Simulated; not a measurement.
# Run report: Ga₄N₅, geometry relaxation (part 1 of 3)

Ga₄N₅ (slab, 9 atoms in the cell), computed with DFT PBE, scalar-relativistic, plane waves, PAW, PAW set soft_1, spin-polarised.

The structure derives from an entry of the Crystallography Open Database. The input holds or restrains some coordinates. Figures and captions count atoms from 1; the log counts them from 0 in places.

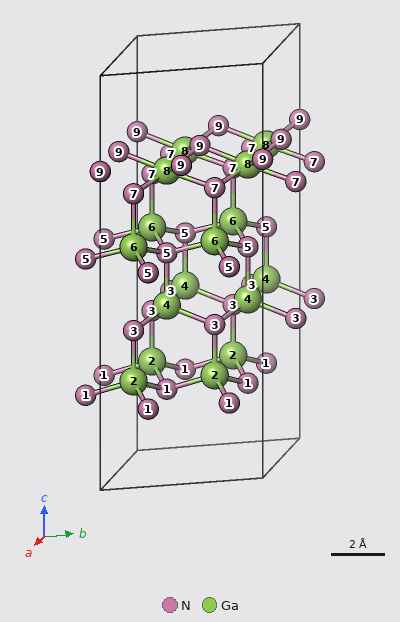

**Figure 1.** The input geometry (ball-and-stick view of the 2 × 2 repeat of the cell, with the vacuum cut short, seen slightly off an axis; bonded neighbours outside the cell are drawn too; atoms are numbered from 1 in the order of the input).

Results in brief:

| quantity | value |
| --- | --- |
| outcome | converged under the restraints of the input |
| electrons treated | 77 |
| free energy | −17048.9883 eV |
| work function, top face | 6.65 eV |
| work function, bottom face | 6.67 eV |
| Fermi energy | 0.985 eV |
| gap on the k-point mesh | none (metallic) |
| net moment of the cell | 1.67 μB |
| integrated absolute moment | 3.11 μB |
| final volume | 215.58 Å³ |
| work function (upper face) | 6.65 eV |
| largest force (length of the vector) at the end, held atoms and coordinates included | 2.220 eV/Å |
| hardware | 2 threads of AMD EPYC (Zen 5), 32 GiB of memory available, shared host |
| wall time | 30 s (CPU time 59 s) |
| peak memory | 0.66 GiB |

Notes:

The electronic state found may not be the lowest one.

Input file:
```yaml
crystal:
  lattice:
    - [3.2186527295, 0.0, 0.0]
    - [-1.6093263648, 2.7874350297, 0.0]
    - [0.0, 0.0, 24.0281843518]
  atoms:
    - { symbol: "N", position: [0.3333333333, 0.6666666667, 0.1664711716] }
    - { symbol: Ga, position: [0.6666666667, 0.3333333333, 0.1933710436] }
    - { symbol: "N", position: [0.6666666667, 0.3333333333, 0.2755823724] }
    - { symbol: Ga, position: [0.3333333333, 0.6666666667, 0.3024822443] }
    - { symbol: "N", position: [0.3333333333, 0.6666666667, 0.3877397629] }
    - { symbol: Ga, position: [0.6666666667, 0.3333333333, 0.4109598618] }
    - { symbol: "N", position: [0.6666666667, 0.3333333333, 0.497742684] }
    - { symbol: Ga, position: [0.3333333333, 0.6666666667, 0.5213953817] }
    - { symbol: "N", position: [1.0, 1.0, 0.5479657585], spin: 3.0 }
basis:
  ecutwfc: 420
kpoints:
  mp_grid: { grid: [9, 9, 1] }
hamiltonian:
  xc: pbe
  pseudopotentials: { kind: paw, paw: { folder: soft_1 } }
scf:
  occupations: { method: gaussian, width: 0.05 }
output:
  forces: true
  eigenvalues: true
  populations: true
magnetization:
  spin_polarized: true
relax:
  adjacent_minimum: "off"
  f_tol: 0.025
  max_steps: 16
  constraints: [{ sites: [0, 1, 2, 3, 4, 5, 6, 7] }, { sites: [8], fix: xy }]
efield:
  axis: 3
  dipole_correction: true
  ramp_width: 0.04
```

Command:
```bash
dft run input.yaml --threads 2 --pin off --max-ram 6144MiB --backend cpu --events-out ev --progress --plain --runs-dir out
```

The program's output:
```
Engine: dft, x86_64-unknown-linux-gnu
Pseudopotentials: kind: paw
Pseudopotential: N, paw, valence charge 5, recommended cutoff 420 eV (normal), [file]
Pseudopotential: Ga, paw, valence charge 13, recommended cutoff 420 eV (normal), [file]
Functional definition: PBE
  parameter kappa = 0.804
  parameter beta = 0.06672455060314922
  exchange = pbe_x(kappa = kappa, mu = beta*pi^2/3)
  correlation = pbe_c(beta = beta)
Crystal: 9 atoms, lattice volume = 215.576 Å³
Basis set: ecut = 420 eV, 4317 PW (Γ), exchange–correlation on 48×48×324 points (8 copies of the dense FFT grid, shifted against one another)
Bands: 49, of which v1, the nominal top of the filled ones, is band 39 counted from 1 (38 counted from 0)
Symmetry: 6 space group operations
k-points: 12 of 81 (time reversal used)
Non-local potential: N, projectors of the file, l = 0: 2, l = 1: 2, l = 2: 1
Non-local potential: Ga, projectors of the file, l = 0: 2, l = 1: 2, l = 2: 3, l = 3: 1
PAW form: soft (Blöchl's): semilocal exchange-correlation on the pseudo side does not see the compensation charge
PAW one-centre angular grid: N, 110 points (default); XC on 64 Gauss nodes
PAW one-centre angular grid: Ga, 590 points (default); XC on 64 Gauss nodes
Initial density: superposition of atomic densities (neutral atoms: chi_scale 0, normalization atom)
Starting moments: Σ|m| = 3 μB on 1 of 9 sites
Initial wavefunctions: pseudopotential atomic-orbital guess
Functional: x = pbe(κ = 0.804, μ = 0.2195149727645171), c = pbe(β = 0.06672455060314922)
SCF iter   1: F=—  HF=-17054.276803 eV  |F-HF|=—  |Δ(HF+E_count)|=         —  Δρ=6.02e-2 (↑6.02e-2 ↓5.10e-2)  dr2=4.93e1  dr2_m=4.81e-1  M=3.000 μB ∫|m|=3.001 μB  β_m=0.30  ethr=3.10e-3  p=-0.000 e·Å  D=-4.78e-7 V/Å  ΔV_dip=0.00 eV  dr2_dipole=1.60e1  V_vac-E_F(+/−)=9.47/9.47 eV  ⟨swp⟩=7.3  Hψ=5141  notcnv=0  defer=7
efield: sawtooth ramp at fractional position 0.8372 (placed from the atoms, in the widest stretch of the axis that holds none; the zero of the levels goes with the place), width 0.0400; the density the first Hamiltonian is built on has a dipole p = -0.000 e·Å; the dipole correction subtracts the counter field D = -4.78e-7 V/Å, which shifts the + side's vacuum level by +0.00 eV against the − side's; the planar-averaged density in the ramp window peaks in size at 9.7e-7 e/Å³
preconditioner: auto → Resta (q_TF=auto, 2.298 Å⁻¹)  ε∞=3.1  [insulator: Δε(μ)=0.203 eV  Ē_g=15.295 eV  σ=0.050 eV  W_gap=1.00  n_scr=34 (ndim 8)  ℏωp=22.2 eV  f_vac=0.500  D(μ)=0.03/eV (n_scr^D=0)  ε∞_Penn≈3.1  vacuum switching on, ρ_ref=1.7e-2 e/Å³]
spin=Collinear: Resta preconditioning applied to the charge; magnetization (m = ρ↑ − ρ↓) channel mixes plain (no charge-response kernel on spin).
SCF iter   2: F=—  HF=-17074.617201 eV  |F-HF|=—  |Δ(HF+E_count)|=    2.03e1  Δρ=1.05e-1 (↑6.41e-2 ↓1.05e-1)  dr2=9.05e2  dr2_m=2.74e0  M=0.886 μB ∫|m|=0.994 μB  β_m=0.30  ethr=3.10e-3  p=0.630 e·Å  D=5.28e-1 V/Å  ΔV_dip=-12.70 eV  dr2_dipole=6.33e2  V_vac-E_F(+/−)=-0.48/12.22 eV  ⟨swp⟩=7.7  Hψ=3386  notcnv=0  defer=95  κ⁻¹=1.0e0(r=1)
preconditioner: auto → LDOS  [metal: Δε(μ)=0.033 eV  Ē_g=15.472 eV  σ=0.050 eV  W_gap=0.36  n_scr=34 (ndim 8)  ℏωp=22.2 eV  f_vac=0.502  D(μ)=3.02/eV (n_scr^D=12)]
spin=Collinear: LDOS preconditioning applied to the charge; magnetization (m = ρ↑ − ρ↓) channel mixes plain (no charge-response kernel on spin).
SCF iter   3: F=—  HF=-17049.204563 eV  |F-HF|=—  |Δ(HF+E_count)|=    2.54e1  Δρ=3.54e-2 (↑3.54e-2 ↓3.44e-2)  dr2=2.74e1  dr2_m=2.55e-1  M=1.721 μB ∫|m|=1.792 μB  β_m=0.30  ethr=3.10e-3  p=0.039 e·Å  D=3.23e-2 V/Å  ΔV_dip=-0.78 eV  dr2_dipole=1.15e1  V_vac-E_F(+/−)=7.94/8.72 eV  ⟨swp⟩=5.1  Hψ=2989  notcnv=0  defer=90  κ⁻¹=1.1e-3(r=2)
SCF iter   4: F=—  HF=-17048.153743 eV  |F-HF|=—  |Δ(HF+E_count)|=    1.05e0  Δρ=1.94e-2 (↑1.94e-2 ↓1.60e-2)  dr2=2.21e1  dr2_m=1.22e-1  M=1.691 μB ∫|m|=1.702 μB  β_m=0.30  ethr=3.10e-3  p=0.052 e·Å  D=4.35e-2 V/Å  ΔV_dip=-1.05 eV  dr2_dipole=1.27e1  V_vac-E_F(+/−)=5.95/6.99 eV  ⟨swp⟩=2.8  Hψ=2037  notcnv=0  defer=116  κ⁻¹=8.6e-4(r=3)
SCF iter   5: F=—  HF=-17047.529279 eV  |F-HF|=—  |Δ(HF+E_count)|=   6.24e-1  Δρ=1.57e-2 (↑1.57e-2 ↓1.42e-2)  dr2=7.09e0  dr2_m=1.10e-1  M=1.784 μB ∫|m|=1.939 μB  β_m=1.00  ethr=3.10e-3  p=0.088 e·Å  D=7.38e-2 V/Å  ΔV_dip=-1.77 eV  dr2_dipole=4.03e0  V_vac-E_F(+/−)=6.04/7.81 eV  ⟨swp⟩=2.7  Hψ=1541  notcnv=0  defer=109  κ⁻¹=1.3e-4(r=4)
SCF iter   6: F=—  HF=-17047.574440 eV  |F-HF|=—  |Δ(HF+E_count)|=   4.52e-2  Δρ=9.47e-3 (↑9.47e-3 ↓8.67e-3)  dr2=4.21e0  dr2_m=3.07e-2  M=1.397 μB ∫|m|=1.643 μB  β_m=0.30  ethr=3.10e-3  p=0.089 e·Å  D=7.49e-2 V/Å  ΔV_dip=-1.80 eV  dr2_dipole=2.14e0  V_vac-E_F(+/−)=5.75/7.55 eV  ⟨swp⟩=2.4  Hψ=1438  notcnv=0  defer=98  κ⁻¹=2.0e-5(r=5)
SCF iter   7: F=—  HF=-17047.583008 eV  |F-HF|=—  |Δ(HF+E_count)|=   8.57e-3  Δρ=8.53e-3 (↑7.54e-3 ↓8.53e-3)  dr2=2.71e0  dr2_m=3.10e-2  M=1.262 μB ∫|m|=1.664 μB  β_m=1.20  ethr=3.10e-3  p=0.090 e·Å  D=7.56e-2 V/Å  ΔV_dip=-1.82 eV  dr2_dipole=1.28e0  V_vac-E_F(+/−)=5.74/7.55 eV  ⟨swp⟩=1.0  Hψ=1124  notcnv=0  defer=98
Mixer restart at iter 7: flushing history
spin-set hold released at iteration 7 (site moments contracting): the magnetisation degrees of freedom join the quasi-Newton model from the next iteration; the mixer history was flushed
SCF iter   8: F=—  HF=-17047.599316 eV  |F-HF|=—  |Δ(HF+E_count)|=   1.63e-2  Δρ=6.22e-3 (↑4.04e-3 ↓6.22e-3)  dr2=1.35e0  dr2_m=6.42e-3  M=1.121 μB ∫|m|=1.720 μB  β_m=0.45  ethr=3.10e-3  p=0.084 e·Å  D=7.06e-2 V/Å  ΔV_dip=-1.70 eV  dr2_dipole=5.87e-1  V_vac-E_F(+/−)=5.76/7.45 eV  ⟨swp⟩=1.0  Hψ=1078  notcnv=0  defer=98
density mixer auto → msr1: a metal under ldos (density of states about μ 1.09 of a free-electron gas's, 34 screened modes)
SCF iter   9: F=—  HF=-17047.627010 eV  |F-HF|=—  |Δ(HF+E_count)|=   2.77e-2  Δρ=7.71e-3 (↑7.71e-3 ↓3.76e-3)  dr2=4.04e-1  dr2_m=5.21e-2  M=0.597 μB ∫|m|=1.996 μB  β_m=0.72  ethr=1.75e-3  p=0.068 e·Å  D=5.74e-2 V/Å  ΔV_dip=-1.38 eV  dr2_dipole=2.32e-1  V_vac-E_F(+/−)=5.88/7.26 eV  ⟨swp⟩=2.4  Hψ=1195  notcnv=0  defer=99
SCF iter  10: F=—  HF=-17047.685493 eV  |F-HF|=—  |Δ(HF+E_count)|=   5.85e-2  Δρ=1.31e-2 (↑1.31e-2 ↓2.20e-3)  dr2=3.90e0  dr2_m=9.18e-2  M=0.535 μB ∫|m|=2.410 μB  β_m=0.86  ethr=5.24e-4  p=0.064 e·Å  D=5.36e-2 V/Å  ΔV_dip=-1.29 eV  dr2_dipole=2.46e0  V_vac-E_F(+/−)=5.84/7.13 eV  ⟨swp⟩=2.0  Hψ=1400  notcnv=0  defer=96  recentre
SCF iter  11: F=—  HF=-17047.678378 eV  |F-HF|=—  |Δ(HF+E_count)|=   7.11e-3  Δρ=1.11e-2 (↑1.11e-2 ↓2.70e-3)  dr2=2.60e0  dr2_m=6.78e-2  M=0.639 μB ∫|m|=2.425 μB  β_m=0.34  ethr=5.24e-4  p=0.061 e·Å  D=5.14e-2 V/Å  ΔV_dip=-1.23 eV  dr2_dipole=1.65e0  V_vac-E_F(+/−)=5.87/7.10 eV  ⟨swp⟩=1.1  Hψ=1122  notcnv=0  defer=97
SCF iter  12: F=—  HF=-17047.665452 eV  |F-HF|=—  |Δ(HF+E_count)|=   1.29e-2  Δρ=7.44e-3 (↑7.44e-3 ↓3.53e-3)  dr2=1.13e0  dr2_m=2.58e-2  M=0.710 μB ∫|m|=2.369 μB  β_m=0.90  ethr=5.24e-4  p=0.055 e·Å  D=4.64e-2 V/Å  ΔV_dip=-1.11 eV  dr2_dipole=7.26e-1  V_vac-E_F(+/−)=5.89/7.00 eV  ⟨swp⟩=2.3  Hψ=1182  notcnv=0  defer=98
SCF iter  13: F=—  HF=-17047.677213 eV  |F-HF|=—  |Δ(HF+E_count)|=   1.18e-2  Δρ=5.84e-3 (↑5.84e-3 ↓3.43e-3)  dr2=1.62e0  dr2_m=8.71e-3  M=0.659 μB ∫|m|=2.400 μB  β_m=0.95  ethr=5.24e-4  p=0.045 e·Å  D=3.79e-2 V/Å  ΔV_dip=-0.91 eV  dr2_dipole=1.05e0  V_vac-E_F(+/−)=5.88/6.79 eV  ⟨swp⟩=1.8  Hψ=1307  notcnv=0  defer=101
SCF iter  14: F=—  HF=-17047.674097 eV  |F-HF|=—  |Δ(HF+E_count)|=   3.12e-3  Δρ=2.50e-3 (↑2.50e-3 ↓1.79e-3)  dr2=3.87e-2  dr2_m=1.92e-3  M=0.652 μB ∫|m|=2.062 μB  β_m=0.79  ethr=5.24e-4  p=0.043 e·Å  D=3.57e-2 V/Å  ΔV_dip=-0.86 eV  dr2_dipole=1.60e-2  V_vac-E_F(+/−)=5.93/6.79 eV  ⟨swp⟩=2.2  Hψ=1384  notcnv=0  defer=104
SCF iter  15: F=—  HF=-17047.666076 eV  |F-HF|=—  |Δ(HF+E_count)|=   8.02e-3  Δρ=1.05e-3 (↑1.05e-3 ↓9.61e-4)  dr2=3.74e-3  dr2_m=1.08e-3  M=0.651 μB ∫|m|=2.034 μB  β_m=0.71  ethr=5.03e-5  p=0.038 e·Å  D=3.23e-2 V/Å  ΔV_dip=-0.78 eV  dr2_dipole=1.35e-3  V_vac-E_F(+/−)=5.96/6.73 eV  ⟨swp⟩=2.0  Hψ=2023  notcnv=0  defer=106
SCF iter  16: F=—  HF=-17047.666185 eV  |F-HF|=—  |Δ(HF+E_count)|=   1.09e-4  Δρ=8.42e-4 (↑8.42e-4 ↓8.42e-4)  dr2=1.14e-2  dr2_m=7.41e-4  M=0.655 μB ∫|m|=2.056 μB  β_m=0.71  ethr=4.86e-6  p=0.039 e·Å  D=3.31e-2 V/Å  ΔV_dip=-0.80 eV  dr2_dipole=6.71e-3  V_vac-E_F(+/−)=5.96/6.76 eV  ⟨swp⟩=2.2  Hψ=2134  notcnv=0  defer=108
SCF iter  17: F=—  HF=-17047.666224 eV  |F-HF|=—  |Δ(HF+E_count)|=   3.88e-5  Δρ=2.86e-4 (↑2.86e-4 ↓2.72e-4)  dr2=1.39e-4  dr2_m=1.43e-4  M=0.654 μB ∫|m|=2.020 μB  β_m=0.72  ethr=4.86e-6  p=0.038 e·Å  D=3.21e-2 V/Å  ΔV_dip=-0.77 eV  dr2_dipole=4.91e-5  V_vac-E_F(+/−)=5.97/6.74 eV  ⟨swp⟩=2.0  Hψ=2022  notcnv=0  defer=108
SCF iter  18: F=—  HF=-17047.666360 eV  |F-HF|=—  |Δ(HF+E_count)|=   1.35e-4  Δρ=1.09e-4 (↑1.09e-4 ↓7.54e-5)  dr2=2.53e-4  dr2_m=7.02e-6  M=0.654 μB ∫|m|=2.032 μB  β_m=0.72  ethr=1.81e-7  p=0.038 e·Å  D=3.16e-2 V/Å  ΔV_dip=-0.76 eV  dr2_dipole=1.66e-4  V_vac-E_F(+/−)=5.97/6.73 eV  ⟨swp⟩=3.0  Hψ=2257  notcnv=0  defer=108
SCF iter  19: F=—  HF=-17047.666365 eV  |F-HF|=—  |Δ(HF+E_count)|=   5.71e-6  Δρ=6.43e-5 (↑6.43e-5 ↓3.50e-5)  dr2=5.94e-5  dr2_m=2.05e-6  M=0.654 μB ∫|m|=2.030 μB  β_m=0.85  ethr=1.81e-7  p=0.037 e·Å  D=3.14e-2 V/Å  ΔV_dip=-0.75 eV  dr2_dipole=3.58e-5  V_vac-E_F(+/−)=5.97/6.72 eV  ⟨swp⟩=1.8  Hψ=1162  notcnv=0  defer=109
SCF iter  20: F=—  HF=-17047.666367 eV  |F-HF|=—  |Δ(HF+E_count)|=   1.85e-6  Δρ=2.87e-5 (↑2.85e-5 ↓2.87e-5)  dr2=8.46e-6  dr2_m=5.01e-7  M=0.654 μB ∫|m|=2.028 μB  β_m=0.77  ethr=2.03e-8  p=0.037 e·Å  D=3.12e-2 V/Å  ΔV_dip=-0.75 eV  dr2_dipole=9.62e-7  V_vac-E_F(+/−)=5.97/6.72 eV  ⟨swp⟩=14.5  Hψ=6567  notcnv=0
SCF iter  21: F=-17047.666364 eV  HF=-17047.666366 eV  |F-HF|=1.98e-6  |Δ(HF+E_count)|=   8.44e-7  Δρ=1.43e-5 (↑1.11e-5 ↓1.43e-5)  dr2=3.65e-6  dr2_m=4.09e-8  M=0.654 μB ∫|m|=2.028 μB  ethr=1.10e-8  p=0.037 e·Å  D=3.11e-2 V/Å  ΔV_dip=-0.75 eV  dr2_dipole=2.90e-7  V_vac-E_F(+/−)=5.97/6.71 eV  ⟨swp⟩=6.4  Hψ=4622  notcnv=0
SCF 1 converged in 21 iterations: F = -17047.666364 eV  dr2 = 3.65e-6
  greatest PAW one-centre occupation: 0.996 electrons in one spin orbital (limit 2), on the Ga atom at site 1 (counted from 0), in its partial waves of l = 2
relax step   1: F+E_penalty+E_count = -17047.66636424 eV  Δ(F+E_penalty+E_count) = +0.000e0 eV  max|allowed force component| = 3.150e0 eV/Å  Δτ_max = 0.0000 Å  (21 SCF iters, dr2 threshold 1.56e-5 eV, accepted)
Initial density: handed on by an earlier stage of this run
Starting moments: Σ|m| = 3 μB on 1 of 9 sites; this step starts from the density that it was given
Initial wavefunctions: those handed on with the density
iter 1 solved again at ethr=1.19e-3 eV; its pass at ethr=3.10e-3 eV (dr2=9.19e-1 eV) is discarded
```
